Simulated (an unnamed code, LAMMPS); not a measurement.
## Amorphous Al2O3 (155 atoms): where an added charge goes

Does an extra electron or hole in amorphous Al2O3 (155 atoms) stay spread out, or do the atoms trap it?

Calculated with the unnamed code; Kohn-Sham DFT, PBE, PAW (set soft_1), plane waves.

**1. Starting point**

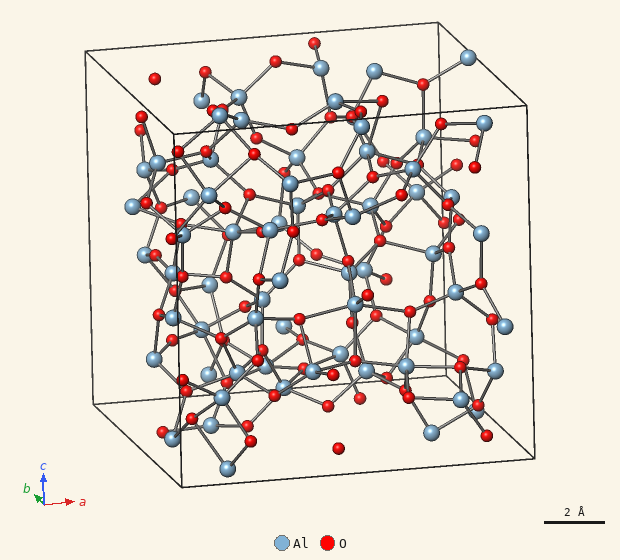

Start, viewed slightly off an axis; aluminium light blue, oxygen red. Bonds to atoms that aren't drawn are left out. Some periodic images of atoms are drawn too.

The cell holds 155 atoms: 62 Al and 93 O. Its edges and angles: a = 12.259 Å, b = 12.259 Å, c = 12.259 Å, α = 90.0°, β = 90.0°, γ = 90.0°. 155 atoms (62 Al, 93 O) placed at random at 2.85 g/cm³, melted at 5000 K for 10 ps at fixed volume with the Morse and Coulomb pair potential with partial charges (Pedone, Malavasi, Menziani, Cormack and Segre, J. Phys. Chem. B 110, 11780 (2006)). Quenched from 5000 K to 300 K at 20 K/ps and fixed volume, held 5 ps, then minimised at fixed cell.

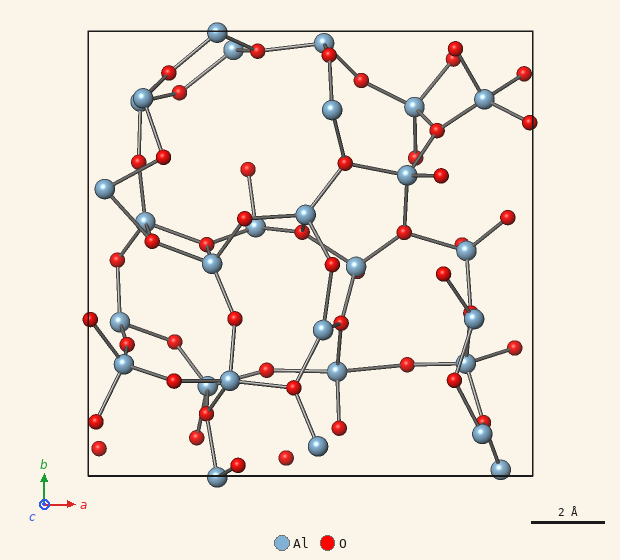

A slice 6 Å thick through the middle of the cell. Bonds to atoms that aren't drawn are left out.

What the set-up can't give: The quench rate of 20 K/ps is orders of magnitude faster than experiment, which tends to freeze in extra defects. The network of bonds at the start is that of the classical potential that made the cell, and needn't be the one that DFT or experiment would give. Only the Γ point is sampled, in a cell whose shortest periodic width is 12 Å.

**2. Single point at the start**

The forces at the start show how far the geometry lies from a minimum of this functional.

Input file input.yaml:

```yaml
crystal:
  lattice:
    - [12.2588, 0.0, 0.0]
    - [0.0, 12.2588, 0.0]
    - [0.0, 0.0, 12.2588]
  atoms:
    - { symbol: Al, position: [0.92778, 0.01368, 0.37643] }
    - { symbol: Al, position: [0.37866, 0.78293, 0.8894] }
    - { symbol: Al, position: [0.06278, 0.54028, 0.23068] }
    - { symbol: Al, position: [0.86786, 0.35276, 0.66743] }
    - { symbol: Al, position: [0.23905, 0.62078, 0.01026] }
    - { symbol: Al, position: [0.07149, 0.34572, 0.39298] }
    - { symbol: Al, position: [0.94844, 0.22058, 0.20062] }
    - { symbol: Al, position: [0.89102, 0.84704, 0.56398] }
    - { symbol: Al, position: [0.71564, 0.58732, 0.98176] }
    - { symbol: Al, position: [0.85058, 0.58718, 0.78402] }
    - { symbol: Al, position: [0.51693, 0.06645, 0.70919] }
    - { symbol: Al, position: [0.97691, 0.56899, 0.00304] }
    - { symbol: Al, position: [0.81574, 0.58645, 0.22241] }
    - { symbol: Al, position: [0.08049, 0.25103, 0.64914] }
    - { symbol: Al, position: [0.37701, 0.55956, 0.3697] }
    - { symbol: Al, position: [0.14256, 0.09391, 0.22043] }
    - { symbol: Al, position: [0.06348, 0.45483, 0.80622] }
    - { symbol: Al, position: [0.31862, 0.21407, 0.65209] }
    - { symbol: Al, position: [0.90144, 0.09206, 0.93624] }
    - { symbol: Al, position: [0.29039, 0.99693, 0.56268] }
    - { symbol: Al, position: [0.63383, 0.42351, 0.179] }
    - { symbol: Al, position: [0.85072, 0.50623, 0.47337] }
    - { symbol: Al, position: [0.80038, 0.02005, 0.17846] }
    - { symbol: Al, position: [0.52832, 0.32808, 0.65316] }
    - { symbol: Al, position: [0.4328, 0.76413, 0.12814] }
    - { symbol: Al, position: [0.69193, 0.20044, 0.23972] }
    - { symbol: Al, position: [0.12356, 0.84915, 0.68927] }
    - { symbol: Al, position: [0.53945, 0.98048, 0.18224] }
    - { symbol: Al, position: [0.25446, 0.36619, 0.21738] }
    - { symbol: Al, position: [0.25318, 0.61356, 0.76401] }
    - { symbol: Al, position: [0.54749, 0.0645, 0.96175] }
    - { symbol: Al, position: [0.32705, 0.00326, 0.83221] }
    [... 117 atom lines left out ...]
    - { symbol: O, position: [0.2099, 0.04731, 0.10245] }
    - { symbol: O, position: [0.43081, 0.80426, 0.76456] }
    - { symbol: O, position: [0.42163, 0.35678, 0.89616] }
    - { symbol: O, position: [0.87651, 0.04291, 0.06492] }
    - { symbol: O, position: [0.82592, 0.96066, 0.62988] }
    - { symbol: O, position: [0.65999, 0.08093, 0.75517] }
kpoints:
  mp_grid: { grid: [1, 1, 1] }
hamiltonian:
  xc: pbe
  pseudopotentials: { kind: paw, paw: { folder: soft_1 } }
scf:
  occupations: { method: fixed }
output:
  forces: true
```

Launch:

```
$ dft run input.yaml --threads 4 --pin off --max-ram 8192MiB --backend cpu --events-out ev --progress --plain --runs-dir out
```

Numbers of over 12 decimals in the logs are rounded to 6 here.

Log:

```text
Engine: dft, aarch64-unknown-linux-gnu
Pseudopotentials: kind: paw
Pseudopotential: Al, paw, valence charge 3, recommended cutoff 420 eV (normal), soft_1/Al.paw
Pseudopotential: O, paw, valence charge 6, recommended cutoff 420 eV (normal), soft_1/O.paw
[... 5 lines on functional and potentials left out ...]
Crystal: 155 atoms, lattice volume = 1842.230 Å³
Basis set: ecut = 420 eV, 36041 PW (Γ), exchange–correlation on 180×180×180 points (8 copies of the dense FFT grid, shifted against one another)
Bands: 527, of which v1, the nominal top of the filled ones, is band 372 counted from 1 (371 counted from 0)
Symmetry: 1 space group operations
Space group: P1 (ITA 1), of the structure as read, at distance tolerance 1.2e-4 Å
k-points: 1
[... 5 lines on functional and potentials left out ...]
Initial density: superposition of atomic densities (chi_scale 0.1, normalization cell, long waves kept (reshape's long-wave potential 0.06 eV rms))
Initial wavefunctions: pseudopotential atomic-orbital guess
Functional: x = pbe(κ = 0.804, μ = 0.219515), c = pbe(β = 0.066725)
SCF iter   1: F=—  HF=-86392.297571 eV  |F-HF|=—  |Δ(HF+E_count)|=         —  Δρ=1.29e-1  dr2=3.13e2  ethr=3.10e-3  ⟨swp⟩=5.0  Hψ=1582  notcnv=0  defer=149
preconditioner: auto → Resta (q_TF=auto, 2.346 Å⁻¹)  ε∞=2.9  [insulator: Δε(μ)=5.533 eV  Ē_g=16.909 eV  n_scr=388 (ndim 8)  ℏωp=23.6 eV  f_vac=0.038  ε∞_Penn≈2.9]
SCF iter   2: F=—  HF=-86309.034009 eV  |F-HF|=—  |Δ(HF+E_count)|=    8.33e1  Δρ=4.62e-2  dr2=1.94e1  ethr=3.10e-3  ⟨swp⟩=4.0  Hψ=1198  notcnv=0  defer=150
SCF iter   3: F=—  HF=-86306.149763 eV  |F-HF|=—  |Δ(HF+E_count)|=    2.88e0  Δρ=2.26e-2  dr2=6.66e0  ethr=2.61e-3  ⟨swp⟩=2.0  Hψ=500  notcnv=0  defer=112
automatic band count: iteration 3 solves 488 bands in place of 527: the levels show a gap, and the empty bands left out lie too high to hold charge; the band table lists the bands solved (type scf.n_extra_bands for more)
SCF iter   4: F=—  HF=-86305.972710 eV  |F-HF|=—  |Δ(HF+E_count)|=   1.77e-1  Δρ=5.29e-3  dr2=3.97e-1  ethr=8.95e-4  ⟨swp⟩=4.0  Hψ=752  notcnv=0  defer=113
SCF iter   5: F=—  HF=-86305.943989 eV  |F-HF|=—  |Δ(HF+E_count)|=   2.87e-2  Δρ=1.86e-3  dr2=5.56e-2  ethr=5.34e-5  ⟨swp⟩=2.0  Hψ=789  notcnv=0  defer=114
SCF iter   6: F=—  HF=-86305.990853 eV  |F-HF|=—  |Δ(HF+E_count)|=   4.69e-2  Δρ=7.92e-4  dr2=9.99e-3  ethr=7.47e-6  ⟨swp⟩=4.0  Hψ=688  notcnv=0  defer=114
SCF iter   7: F=—  HF=-86305.993457 eV  |F-HF|=—  |Δ(HF+E_count)|=   2.60e-3  Δρ=3.81e-4  dr2=2.32e-3  ethr=1.34e-6  ⟨swp⟩=2.0  Hψ=746  notcnv=0  defer=114
SCF iter   8: F=—  HF=-86305.993607 eV  |F-HF|=—  |Δ(HF+E_count)|=   1.50e-4  Δρ=1.15e-4  dr2=2.32e-4  ethr=3.12e-7  ⟨swp⟩=2.0  Hψ=745  notcnv=0  defer=114
SCF iter   9: F=—  HF=-86305.993681 eV  |F-HF|=—  |Δ(HF+E_count)|=   7.42e-5  Δρ=5.23e-5  dr2=4.26e-5  ethr=3.12e-8  ⟨swp⟩=2.0  Hψ=688  notcnv=0  defer=114
SCF iter  10: F=—  HF=-86305.997260 eV  |F-HF|=—  |Δ(HF+E_count)|=   3.58e-3  Δρ=2.42e-5  dr2=8.93e-6  ethr=5.73e-9  ⟨swp⟩=2.0  Hψ=851  notcnv=0  defer=110
SCF iter  11: F=—  HF=-86305.997259 eV  |F-HF|=—  |Δ(HF+E_count)|=   7.70e-7  Δρ=5.17e-6  dr2=7.33e-7  ethr=1.20e-9  ⟨swp⟩=2.0  Hψ=670  notcnv=0  defer=110
SCF iter  12: F=—  HF=-86305.997259 eV  |F-HF|=—  |Δ(HF+E_count)|=   2.09e-7  Δρ=5.04e-6  dr2=3.67e-7  ethr=9.86e-11  ⟨swp⟩=2.0  Hψ=750  notcnv=0  defer=111
SCF iter  13: F=-86305.997259 eV  HF=-86305.997259 eV  |F-HF|=4.66e-9  |Δ(HF+E_count)|=   8.66e-8  Δρ=1.04e-6  dr2=1.83e-8  ethr=1.34e-11  ⟨swp⟩=3.0  Hψ=1574  notcnv=0
SCF 1 converged in 13 iterations: F = -86305.997259 eV  dr2 = 1.83e-8
  greatest PAW one-centre occupation: 0.864 electrons in one spin orbital (limit 2), on the O atom at site 119 (counted from 0), in its partial waves of l = 0
SCF converged after 13 iterations
Free energy (F): -86305.997259 eV
Harris-Foulkes:  -86305.997259 eV  (|F-HF|=4.66e-9)
Internal energy: -86305.997259 eV  (E = F + TS)
E sigma→0 (E₀):  -86305.997259 eV
Fermi energy:    4.716697 eV
--- Per-component energies (eV) ---
  E_band       = -1852.549645
  E_kinetic    = 17507.763155
  E_local      = -45773.356743  (includes V_loc(G=0)·N_el)
  E_nonlocal   = 5488.954568
  E_hartree    = 17851.975931
  E_xc         = -9102.563639
  E_vxc        = -10443.016523  (∫ρ·V_xc dr)
  E_paw        = -44313.121751  (= ΣΔE_a)
  E_vpaw       = -4336.924072  (= ΣTr[D̂ρ^β])
  E_aug_tail   = 0.073456  (compensation charges beyond the density's cutoff)
  E_ewald      = -27965.722236
  E_smearing   = -0.000000  (= −TS)
  E_closure    = -0.000000  (closes the sum)
  Σ components = -86305.997259   (vs F -86305.997259, Δ=0.00e0)
--- Forces (eV/Å), atoms counted from 1 ---
  atom   1  Al    -0.15933812     0.07914501     0.11083142
  atom   2  Al     0.70288272     0.25033948     0.31446359
  atom   3  Al     0.25359635     0.27004580     0.08299708
  atom   4  Al     0.23871671     0.03974960    -0.07521452
  atom   5  Al     0.11382486    -0.10072379     0.18981687
  atom   6  Al     0.38836749    -0.30197211     0.43590814
  atom   7  Al     0.44860470    -0.43242487    -0.22339966
  atom   8  Al     0.01501817     0.24642531    -0.36574322
  atom   9  Al    -0.23818714    -0.29181692     0.11436698
  atom  10  Al    -0.37729477    -0.64008324     0.11740294
  atom  11  Al    -0.20615226    -0.28698949     0.15638233
  atom  12  Al     0.36622747    -0.07518255     0.21318664
  atom  13  Al     0.04733413     0.60523275     0.12255113
  atom  14  Al    -0.33088480    -0.22916699    -0.21927168
[...]
atom 154  O     -0.40836774    -0.12059119     0.18554182
  atom 155  O     -0.57791189    -0.25711991    -0.51929661
  max |Σ_I F_I| component: 2.22e-5 eV/Å
```

Wall time 37 s (4 threads of Arm Neoverse V1, shared host); peak memory 2.5 GiB.

Reading the cycles: dr2 is the Hartree energy of the density residual (eV), the measure of convergence; HF is the Harris–Foulkes estimate of the energy, which meets the free energy F at convergence.

The r.m.s. force at the start is 0.37 eV/Å.

**3. Relaxation**

With the cell held, the atoms are moved downhill towards a nearby minimum.

Input file input.yaml:

```yaml
crystal:
  lattice:
    - [12.2588, 0.0, 0.0]
    - [0.0, 12.2588, 0.0]
    - [0.0, 0.0, 12.2588]
  atoms:
    [... the 155 atom lines of step 2 ...]
kpoints:
  mp_grid: { grid: [1, 1, 1] }
hamiltonian:
  xc: pbe
  pseudopotentials: { kind: paw, paw: { folder: soft_1 } }
scf:
  occupations: { method: fixed }
output:
  forces: true
relax:
  f_tol: 0.05
  max_steps: 120
```

Log:

```text
[...]
Crystal: 155 atoms, lattice volume = 1842.230 Å³
Basis set: ecut = 420 eV, 36041 PW (Γ), exchange–correlation on 180×180×180 points (8 copies of the dense FFT grid, shifted against one another)
Bands: 527, of which v1, the nominal top of the filled ones, is band 372 counted from 1 (371 counted from 0)
Symmetry: 1 space group operations
[...]
k-points: 1
[...]
SCF iter   1: F=—  HF=-86392.297570 eV  |F-HF|=—  |Δ(HF+E_count)|=         —  Δρ=1.29e-1  dr2=3.13e2  ethr=3.10e-3  ⟨swp⟩=5.0  Hψ=1582  notcnv=0  defer=149
[...]
SCF iter   9: F=-86305.997238 eV  HF=-86305.997266 eV  |F-HF|=2.82e-5  |Δ(HF+E_count)|=   4.58e-5  Δρ=5.22e-5  dr2=4.24e-5  ethr=8.40e-9  ⟨swp⟩=3.0  Hψ=1671  notcnv=0
SCF 1 converged in 9 iterations: F = -86305.997238 eV  dr2 = 4.24e-5
[...]
relax step   1: F+E_penalty+E_count = -86305.99723772 eV  Δ(F+E_penalty+E_count) = +0.000e0 eV  max|allowed force component| = 1.340e0 eV/Å  Δτ_max = 0.0000 Å  (9 SCF iters, dr2 threshold 6.25e-5 eV, accepted)
[... from here on, the SCF cycles and remarks between the steps are left out ...]
relax step   2: F+E_penalty+E_count = -86307.32272830 eV  Δ(F+E_penalty+E_count) = -1.325e0 eV  max|allowed force component| = 8.375e-1 eV/Å  Δτ_max = 0.0763 Å  (6 SCF iters, dr2 threshold 1.00e-4 eV, accepted)
relax step   3: F+E_penalty+E_count = -86308.49270833 eV  Δ(F+E_penalty+E_count) = -1.170e0 eV  max|allowed force component| = 3.708e-1 eV/Å  Δτ_max = 0.2000 Å  (7 SCF iters, dr2 threshold 4.38e-5 eV, accepted)
relax step   4: F+E_penalty+E_count = -86308.85388802 eV  Δ(F+E_penalty+E_count) = -3.612e-1 eV  max|allowed force component| = 1.294e-1 eV/Å  Δτ_max = 0.2000 Å  (7 SCF iters, dr2 threshold 2.69e-5 eV, accepted)
relax step   5: F+E_penalty+E_count = -86308.94544742 eV  Δ(F+E_penalty+E_count) = -9.156e-2 eV  max|allowed force component| = 8.704e-2 eV/Å  Δτ_max = 0.2000 Å  (10 SCF iters, accepted)
relax step   6: F+E_penalty+E_count = -86308.98350798 eV  Δ(F+E_penalty+E_count) = -3.806e-2 eV  max|allowed force component| = 1.516e-1 eV/Å  Δτ_max = 0.2000 Å  (10 SCF iters, accepted)
relax step   7: F+E_penalty+E_count = -86309.06815563 eV  Δ(F+E_penalty+E_count) = -8.465e-2 eV  max|allowed force component| = 1.350e-1 eV/Å  Δτ_max = 0.2000 Å  (7 SCF iters, dr2 threshold 1.04e-5 eV, accepted)
relax step   8: F+E_penalty+E_count = -86309.03952335 eV  Δ(F+E_penalty+E_count) = +2.863e-2 eV  max|allowed force component| = 6.572e-1 eV/Å  Δτ_max = 0.1949 Å  (7 SCF iters, dr2 threshold 1.45e-5 eV, rejected (line search))
relax step   9: F+E_penalty+E_count = -86309.16382579 eV  Δ(F+E_penalty+E_count) = -9.567e-2 eV  max|allowed force component| = 1.462e-1 eV/Å  Δτ_max = 0.0975 Å  (9 SCF iters, accepted)
relax step  10: F+E_penalty+E_count = -86309.24647872 eV  Δ(F+E_penalty+E_count) = -8.265e-2 eV  max|allowed force component| = 2.958e-1 eV/Å  Δτ_max = 0.0973 Å  (6 SCF iters, dr2 threshold 1.70e-5 eV, accepted)
relax step  11: F+E_penalty+E_count = -86309.38199346 eV  Δ(F+E_penalty+E_count) = -1.355e-1 eV  max|allowed force component| = 3.500e-1 eV/Å  Δτ_max = 0.1460 Å  (6 SCF iters, dr2 threshold 8.75e-5 eV, accepted)
relax step  12: F+E_penalty+E_count = -86309.57867897 eV  Δ(F+E_penalty+E_count) = -1.967e-1 eV  max|allowed force component| = 1.228e-1 eV/Å  Δτ_max = 0.2000 Å  (6 SCF iters, dr2 threshold 1.00e-4 eV, accepted)
relax step  13: F+E_penalty+E_count = -86309.66735271 eV  Δ(F+E_penalty+E_count) = -8.867e-2 eV  max|allowed force component| = 2.118e-1 eV/Å  Δτ_max = 0.2000 Å  (10 SCF iters, accepted)
relax step  14: F+E_penalty+E_count = -86309.69175349 eV  Δ(F+E_penalty+E_count) = -2.440e-2 eV  max|allowed force component| = 7.787e-2 eV/Å  Δτ_max = 0.0804 Å  (7 SCF iters, dr2 threshold 5.52e-6 eV, accepted)
relax step  15: F+E_penalty+E_count = -86309.69392945 eV  Δ(F+E_penalty+E_count) = -2.176e-3 eV  max|allowed force component| = 1.715e-2 eV/Å  Δτ_max = 0.0169 Å  (7 SCF iters, accepted)
SCF converged after 7 iterations
Free energy (F): -86309.693929 eV
[...]
Internal energy: -86309.693929 eV  (E = F + TS)
E sigma→0 (E₀):  -86309.693929 eV
Fermi energy:    4.610160 eV
[...]
Σ components = -86309.693929   (vs F -86309.693929, Δ=0.00e0)
--- Forces (eV/Å), atoms counted from 1 ---
  atom   1  Al    -0.00078479     0.00105856    -0.00066967
  atom   2  Al     0.00723262     0.00309808    -0.00098441
  atom   3  Al    -0.01702938    -0.00061866     0.00089731
  atom   4  Al    -0.00005558     0.00312030    -0.00061662
[...]
atom 155  O      0.00549364    -0.00385634     0.00032021
  max |Σ_I F_I| component: 5.46e-5 eV/Å
--- Relaxed structure (15 steps of the walk, 14 accepted, 0 SCFs on fresh bases) ---
  F+E_penalty+E_count = -86309.69392945 eV   max|allowed force component| = 1.715e-2 eV/Å
  atoms:
    - { symbol: Al, position: [0.928692, -0.00183574, 0.369777] }
    - { symbol: Al, position: [0.402595, 0.780448, 0.898796] }
    - { symbol: Al, position: [0.021706, 0.529311, 0.242554] }
    - { symbol: Al, position: [0.872312, 0.350624, 0.649559] }
[...]
- { symbol: O, position: [0.660739, 0.075755, 0.750125] }
```

Elapsed: 5.5 min, on 4 threads; peak memory 2.5 GiB; 21 min of CPU time.

The relaxation converged after 15 steps, 3.70 eV below its start, with a largest force component of 0.017 eV/Å.

(Continued in part 2 of 4.)

[Logs are printed without paths, hosts, clocks, repeated set-up lines and the standing remarks that a program may print on its own settings, such as how far it seeks lower states.]

[Hosts, paths, dates, database ids (printed as entryN), source tags and the programs' standing remarks are cut or masked in the printed files.]
